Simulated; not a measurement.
## Run report: SnS, band-structure calculation

The run: band-structure calculation of SnS (slab, 4 atoms in the cell). Method and program: DFT PBE+D3(BJ), scalar-relativistic, plane waves, PAW, no spin polarisation.

The structure derives from an entry of the Crystallography Open Database. It belongs to a series of runs on one base structure; here: field of +0.10 V/A along the normal, atoms held. Figures and captions count atoms from 1; the log counts them from 0 in places.

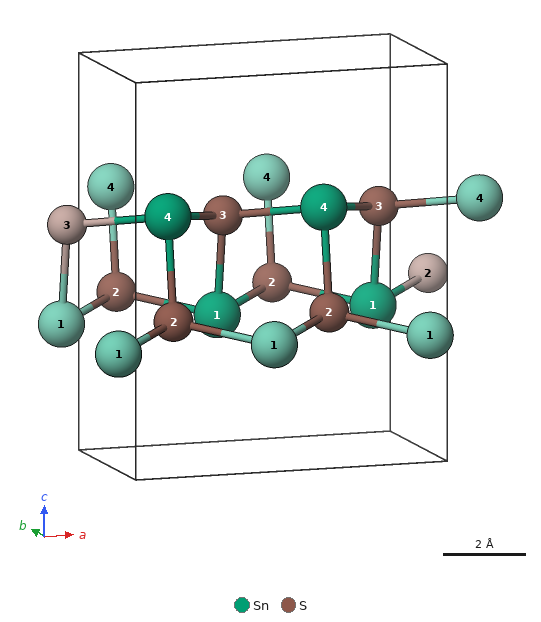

**Figure 1.** The structure (ball-and-stick view of the 2 × 1 repeat of the cell, with the vacuum cut short, seen slightly off an axis; neighbours outside the cell are drawn fainter; atoms are numbered from 1 in the order of the input). Near neighbours in the crystal (not all of them lie inside the picture): Sn has 3 S at 2.60 to 2.71 Å; S has 3 Sn at 2.60 to 2.71 Å.

Results in brief

- outcome: converged
- electrons treated: 40
- free energy: −13855.0894 eV
- Fermi energy: −3.893 eV
- gap on the k-point mesh: 1.68 eV
- gap on the band path: 1.68 eV
- largest force (length of the vector): 0.032 eV/Å
- hardware: 2 threads of AMD EPYC (Zen 3), 32 GiB of memory available, shared host
- wall time: 23 s (CPU time 45 s)
- peak memory: 0.82 GiB

The program warns: the exchange-correlation potential is rough where the density is thin.

Input file
```yaml
crystal:
  lattice:
    - [4.0536941895, 0.0, 0.0]
    - [0.0, 4.3814509171, 0.0]
    - [0.0, 0.0, 31.8697279383]
  atoms:
    - { symbol: Sn, position: [0.75, 0.6173985269, 0.4537671751] }
    - { symbol: S, position: [0.25, 0.0190193871, 0.4659047692] }
    - { symbol: S, position: [0.75, 0.5190193871, 0.5340952308] }
    - { symbol: Sn, position: [0.25, 0.1173985269, 0.5462328249] }
  periodic: [true, true, false]
basis:
  ecutwfc: 420
kpoints:
  mp_grid: { grid: [8, 6, 1] }
  band_path:
    path:
      - [0, 0, 0]
      - [0.5, 0, 0]
      - [0.5, 0.5, 0]
      - [0, 0.5, 0]
      - [0, 0, 0]
      - [0.5, 0.5, 0]
    npoints: 8
hamiltonian:
  xc: pbe
  dispersion: d3bj
scf:
  occupations: { method: gaussian, width: 0.02 }
output:
  forces: true
  stress: true
  eigenvalues: true
  write_density: true
  write_potential: true
  elf: true
  volumetric_format: npy
efield:
  axis: 3
  amplitude: 0.1
```

Command:
```bash
dft run input.yaml --threads 2 --pin off --max-ram 5120MiB --backend cpu --events-out ev --progress --plain --runs-dir out
```

Log
```
Engine: dft, x86_64-unknown-linux-gnu
Pseudopotentials: kind: paw
Pseudopotential: Sn, paw, valence charge 14, recommended cutoff 420 eV (normal), Sn.paw
Pseudopotential: S, paw, valence charge 6, recommended cutoff 420 eV (normal), S.paw
Functional definition: PBE
  parameter kappa = 0.804
  parameter beta = 0.06672455060314922
  exchange = pbe_x(kappa = kappa, mu = beta*pi^2/3)
  correlation = pbe_c(beta = beta)
Crystal: 4 atoms, lattice volume = 566.040 Å³
Basis set: ecut = 420 eV, 10993 PW (Γ), exchange–correlation on 60×60×432 points (8 copies of the dense FFT grid, shifted against one another)
Bands: 24, of which v1, the nominal top of the filled ones, is band 20 counted from 1 (19 counted from 0)
Symmetry: 2 space group operations
k-points: 20 of 48 (time reversal used)
Non-local potential: Sn, projectors of the file, l = 0: 2, l = 1: 2, l = 2: 2, l = 3: 2
Non-local potential: S, projectors of the file, l = 0: 2, l = 1: 2, l = 2: 2
PAW form: soft (Blöchl's): semilocal exchange-correlation on the pseudo side does not see the compensation charge
PAW one-centre angular grid: Sn, 590 points (default); XC on 64 Gauss nodes
PAW one-centre angular grid: S, 110 points (default); XC on 64 Gauss nodes
Initial density: superposition of atomic densities (neutral atoms: chi_scale 0, normalization atom, screened)
Initial wavefunctions: pseudopotential atomic-orbital guess
Functional: x = pbe(κ = 0.804, μ = 0.2195149727645171), c = pbe(β = 0.06672455060314922)
SCF iter   1: F=—  HF=-13855.995037 eV  |F-HF|=—  |Δ(HF+E_count)|=         —  Δρ=1.61e-2  dr2=3.33e0  ethr=3.10e-3  p=0.055 e·Å  V_vac-E_F(+/−)=5.87/4.70 eV  ⟨swp⟩=13.8  Hψ=3321  notcnv=0
efield: sawtooth ramp at fractional position 0.7814 (placed from the atoms, in the widest stretch of the axis that holds none; the zero of the levels goes with the place), width 0.4372; the density the first Hamiltonian is built on has a dipole p = 0.055 e·Å; `efield.dipole_correction` is off, so that where the cell repeats along the axis the dipole's images put a field D = 1.75e-2 V/Å through it; the planar-averaged density in the ramp window peaks in size at 3.5e-8 e/Å³
preconditioner: auto → Resta (q_TF=auto, 1.754 Å⁻¹)  ε∞=1.4  [insulator: Δε(μ)=2.202 eV  Ē_g=15.871 eV  σ=0.020 eV  W_gap=1.00  n_scr=56 (ndim 8)  ℏωp=9.9 eV  f_vac=0.759  D(μ)=0.00/eV (n_scr^D=0)  ε∞_Penn≈1.4  vacuum switching on, ρ_ref=1.8e-2 e/Å³]
SCF iter   2: F=—  HF=-13855.197121 eV  |F-HF|=—  |Δ(HF+E_count)|=   7.98e-1  Δρ=8.26e-3  dr2=5.53e-1  ethr=3.10e-3  p=0.049 e·Å  V_vac-E_F(+/−)=4.46/3.24 eV  ⟨swp⟩=4.0  Hψ=1090  notcnv=0
SCF iter   3: F=—  HF=-13855.091176 eV  |F-HF|=—  |Δ(HF+E_count)|=   1.06e-1  Δρ=3.41e-3  dr2=6.70e-2  ethr=1.38e-3  p=0.059 e·Å  V_vac-E_F(+/−)=4.74/3.61 eV  ⟨swp⟩=3.8  Hψ=1093  notcnv=0
SCF iter   4: F=—  HF=-13855.093745 eV  |F-HF|=—  |Δ(HF+E_count)|=   2.57e-3  Δρ=1.30e-3  dr2=4.00e-2  ethr=1.68e-4  p=0.032 e·Å  V_vac-E_F(+/−)=4.57/3.17 eV  ⟨swp⟩=3.9  Hψ=910  notcnv=0
SCF iter   5: F=—  HF=-13855.092604 eV  |F-HF|=—  |Δ(HF+E_count)|=   1.14e-3  Δρ=6.78e-4  dr2=2.78e-2  ethr=9.99e-5  p=0.073 e·Å  V_vac-E_F(+/−)=4.34/3.36 eV  ⟨swp⟩=4.0  Hψ=858  notcnv=0
SCF iter   6: F=—  HF=-13855.089504 eV  |F-HF|=—  |Δ(HF+E_count)|=   3.10e-3  Δρ=2.54e-4  dr2=1.58e-3  ethr=6.96e-5  p=0.057 e·Å  V_vac-E_F(+/−)=4.42/3.28 eV  ⟨swp⟩=2.9  Hψ=703  notcnv=0
SCF iter   7: F=—  HF=-13855.089512 eV  |F-HF|=—  |Δ(HF+E_count)|=   7.64e-6  Δρ=8.83e-5  dr2=5.84e-5  ethr=3.96e-6  p=0.054 e·Å  V_vac-E_F(+/−)=4.45/3.27 eV  ⟨swp⟩=3.2  Hψ=931  notcnv=0
SCF iter   8: F=—  HF=-13855.089426 eV  |F-HF|=—  |Δ(HF+E_count)|=   8.62e-5  Δρ=2.15e-5  dr2=5.74e-6  ethr=1.46e-7  p=0.053 e·Å  V_vac-E_F(+/−)=4.45/3.27 eV  ⟨swp⟩=3.1  Hψ=1031  notcnv=0
SCF iter   9: F=—  HF=-13855.089426 eV  |F-HF|=—  |Δ(HF+E_count)|=   1.21e-7  Δρ=7.82e-6  dr2=9.08e-7  ethr=1.43e-8  p=0.053 e·Å  V_vac-E_F(+/−)=4.45/3.27 eV  ⟨swp⟩=3.0  Hψ=875  notcnv=0
SCF iter  10: F=-13855.089426 eV  HF=-13855.089426 eV  |F-HF|=1.72e-8  |Δ(HF+E_count)|=   1.50e-7  Δρ=2.34e-6  dr2=3.30e-8  ethr=2.50e-10  p=0.053 e·Å  V_vac-E_F(+/−)=4.45/3.27 eV  ⟨swp⟩=15.2  Hψ=5569  notcnv=0
SCF 1 converged in 10 iterations: F = -13855.089426 eV  dr2 = 3.30e-8
  greatest PAW one-centre occupation: 0.992 electrons in one spin orbital (limit 2), on the Sn atom at site 3 (counted from 0), in its partial waves of l = 2
```

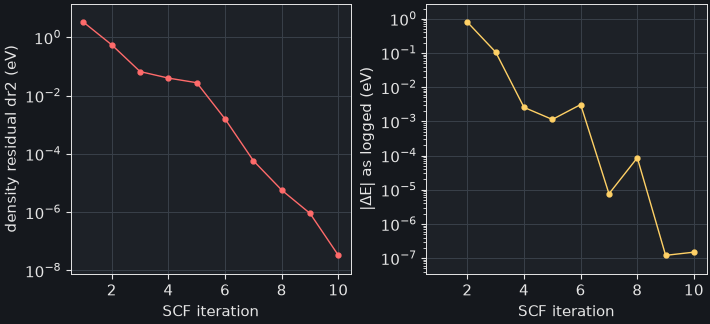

**Figure 2.** Convergence of the self-consistent field: density residual dr2 and size of the energy change against the SCF iteration. The residual falls at every step.

```
NSCF: frozen V_eff on 41 k-points
efield: sawtooth ramp at fractional position 0.7814 (kept from the solve that this one continues, or follows in the run), width 0.4372; the density the first Hamiltonian is built on has a dipole p = 0.053 e·Å; `efield.dipole_correction` is off, so that where the cell repeats along the axis the dipole's images put a field D = 1.70e-2 V/Å through it; the planar-averaged density in the ramp window peaks in size at 5.5e-8 e/Å³
WARN: The input density's exchange-correlation potential varies sharply where the density is thin. Do not read a vacuum level from v_tot or v_xc, or from such a field of the output density. On a cell that repeats whose density bears no net charge and no dipole along the vacuum's axis use v_es (v_loc + v_h of the components); under efield.dipole_correction with no amplitude use v_es + v_field, which holds any external_charges[].barrier, or the levels of the report's work_function block, which leave it out; under a non-zero efield.amplitude the vacuum is tilted and has no level; on a cell that repeats and bears such a dipole with no correction it is tilted too, and efield.dipole_correction with no amplitude gives each side of its ramp a level where efield: is served; in a cell that repeats whose density bears a net charge (total_charge, or a fill off its count) it is curved and has none; of a slab under crystal.periodic whose density bears no net charge use v_es, which has a level on each side, short of where the two are joined; of another it falls or rises all the way out and has none; of a slab beside external_charges read slab_vacuum_level instead, which it has where they leave it neutral. The grid or the basis barely resolves most such structure, and the values can differ between equally converged runs; as a rule a tighter scf.convergence.dr2_threshold does not remove it. Where the density itself ripples (under the LDA too) a higher basis.ecutwfc lessens it. The files hold the spikes' plane waves up to the density's cutoff. Files: v_tot and the like, and their columns of v_z.tsv (output.write_potential); v_xc and the like, and their columns of v_comp_z.tsv (output.write_potential_components); where files of the output density stand in their place, no point of their own thin density is over the threshold below, and this is of outcome.potential() and, of a run that writes arrays (npy), the arrays of these names. Measured: with its Gaussian average of σ = 0.25 Å subtracted twice, the exchange-correlation potential is over 0.1 eV at 74 of the grid points where the equally averaged density (valence and model cores) is under 1e-3 e/Å³, and 0.209 eV at the most among them, at an averaged density of 1.8e-8 e/Å³. See output.write_potential in the manual, Limitations
SCF converged after 10 iterations
Free energy (F): -13855.089426 eV
Harris-Foulkes:  -13855.089426 eV  (|F-HF|=1.72e-8)
Internal energy: -13855.089426 eV  (E = F + TS)
E sigma→0 (E₀):  -13855.089426 eV
Fermi energy:    -3.892568 eV
Dipole field:    D = 0.017014 V/Å  (p = 0.053222 e·Å, saw-weighted)
Work function:   not extracted (applied field tilts the vacuum); planar V_es + V_field profile in the machine report
Levels:          The Fermi level and band energies are counted from a zero that moves with the ramp; work functions are not
--- Per-component energies (eV) ---
  E_band       = -702.876801
  E_kinetic    = 581.948491
  E_local      = -53625.639211  (includes V_loc(G=0)·N_el)
  E_nonlocal   = -8.442232
  E_hartree    = 26713.068037
  E_xc         = -959.230679
  E_vxc        = -365.857340  (∫ρ·V_xc dr)
  E_paw        = -9467.457136  (= ΣΔE_a)
  E_vpaw       = -711.013173  (= ΣTr[D̂ρ^β])
  E_aug_tail   = 0.000002  (compensation charges beyond the density's cutoff)
  E_efield     = -0.005322  (sawtooth field / dipole correction)
  E_vefield    = -0.005322  (∫n·V_field dr)
  E_ewald      = 22911.565663
  E_disp       = -0.897040  (pairwise vdW)
  E_smearing   = -0.000000  (= −TS)
  E_closure    = 0.000000  (closes the sum)
  Σ components = -13855.089426   (vs F -13855.089426, Δ=0.00e0)
--- Forces (eV/Å), atoms counted from 1 ---
  atom   1  Sn     0.00000000     0.00228333     0.02971552
  atom   2  S      0.00000000    -0.00522708    -0.02654382
  atom   3  S      0.00000000     0.00893559    -0.03080763
  atom   4  Sn     0.00000000    -0.00598819     0.02764277
  max |Σ_I F_I| component: 6.84e-6 eV/Å
--- 2D stress c σ (N/m, compression-positive) ---
        0.002985       0.000000       0.000000
        0.000000       0.010787       0.000000
        0.000000       0.000000       0.000000
  P = ½ c Tr σ = 0.0069 N/m
--- Band table (eV; the first three rows and the last of 20) ---
  k-point 0: bands = ["-25.6201", "-25.6057", "-25.5969", "-25.5830", "-25.5773", "-25.5469", "-25.5423", "-25.5335", "-25.5191", "-25.5106", "-17.8065", "-16.3861", "-11.0640", "-8.9153", "-8.2973", "-7.6595", "-7.5513", "-6.2689", "-6.1836", "-4.7343", "-2.9464", "-1.4005", "-1.0116", "-0.7505"]
  k-point 1: bands = ["-25.6191", "-25.6067", "-25.5962", "-25.5842", "-25.5744", "-25.5467", "-25.5417", "-25.5333", "-25.5193", "-25.5113", "-17.6869", "-16.4213", "-11.3062", "-9.6227", "-8.0057", "-7.4012", "-7.3142", "-6.2296", "-5.6286", "-4.9900", "-2.6718", "-1.7338", "-1.2990", "-0.6830"]
  k-point 2: bands = ["-25.6171", "-25.6087", "-25.5950", "-25.5867", "-25.5685", "-25.5466", "-25.5407", "-25.5326", "-25.5200", "-25.5126", "-17.3607", "-16.5857", "-11.5802", "-10.6471", "-7.5162", "-6.9994", "-6.7187", "-6.2359", "-5.4367", "-4.8193", "-2.8371", "-2.0165", "-1.6641", "-1.3825"]
  k-point 19: bands = ["-25.6303", "-25.6103", "-25.5931", "-25.5734", "-25.5634", "-25.5539", "-25.5369", "-25.5310", "-25.5226", "-25.5067", "-16.5145", "-16.5040", "-10.8942", "-10.8801", "-8.7064", "-8.7059", "-7.7775", "-7.7761", "-5.9910", "-5.9819", "-1.1906", "-1.1612", "-0.3845", "-0.3692"]
```

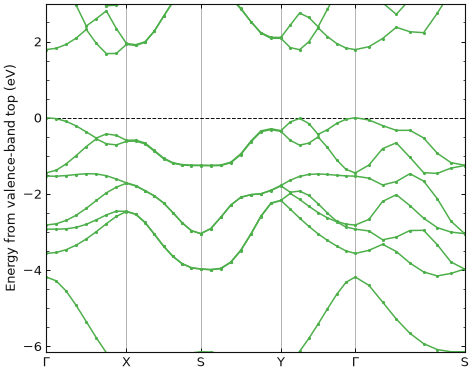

**Figure 3.** Band structure along Γ–X–S–Y–Γ–S, with energies from the valence-band top. There is a gap of 1.68 eV on this path, indirect, from Γ to between Γ and X.

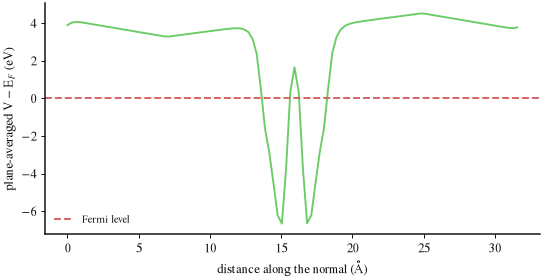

**Figure 4.** Plane average of the electrostatic potential energy of an electron across the cell, from the Fermi level.

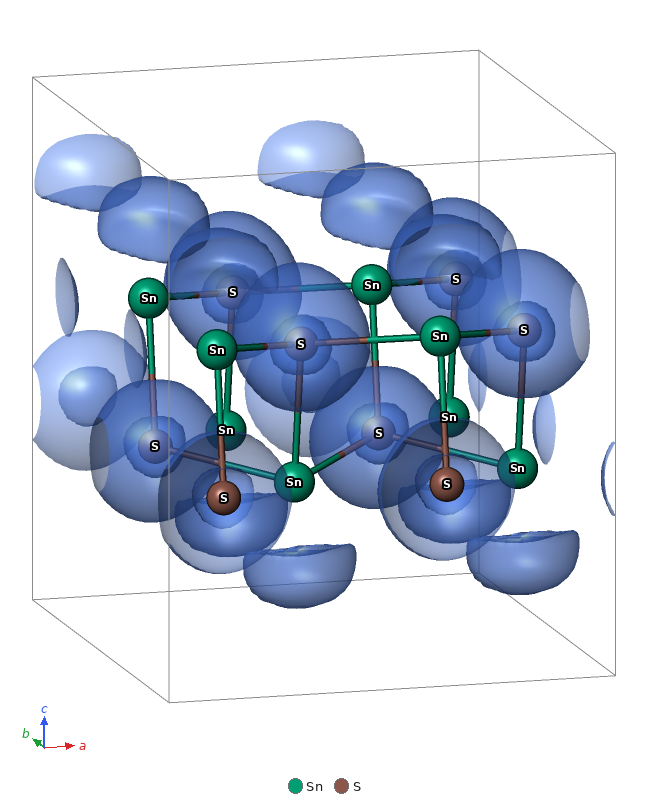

**Figure 5.** Isosurface of the electron localisation function at 0.7 (blue), seen slightly off an axis. Only the valence region is drawn (cores and ρ < 0.01 e/Å³ removed). Sticks mark near contacts. Counts are for one cell; the picture repeats the cell along the surface. Along the contacts the grid gives the following. Sn–S (2.60 Å): the ELF is about 0.55 at the midpoint. Sn–S (2.71 Å): the ELF peaks at about 0.90 in the valence shell of S, 0.8 Å from its nucleus, and drops to about 0.25 between the two atoms. Core electrons are frozen (PAW), so the fields are smoothed inside the atomic spheres.

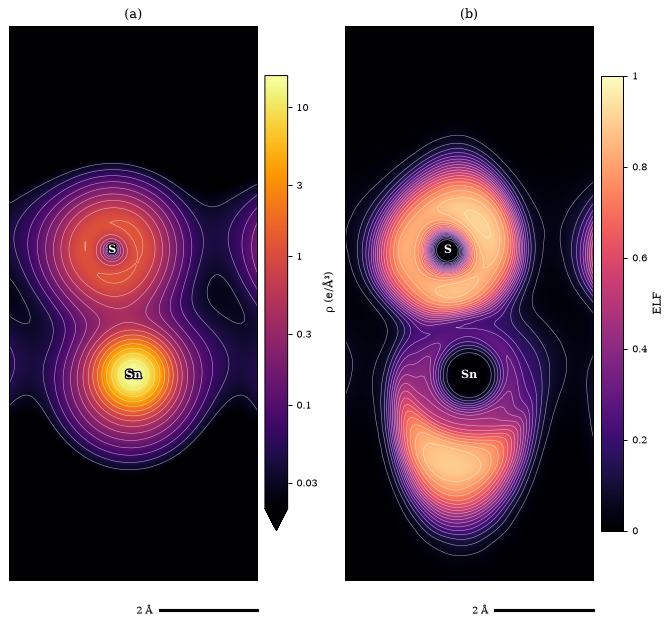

**Figure 6.** (a) valence electron density; (b) electron localisation function on the (100) plane of the calculation cell, a cut from vacuum to vacuum. Sn–S (2.60 Å): ρ is about 0.42 e/Å³ halfway; the ELF is about 0.55 at the midpoint. The density dies away to nearly zero in the vacuum.
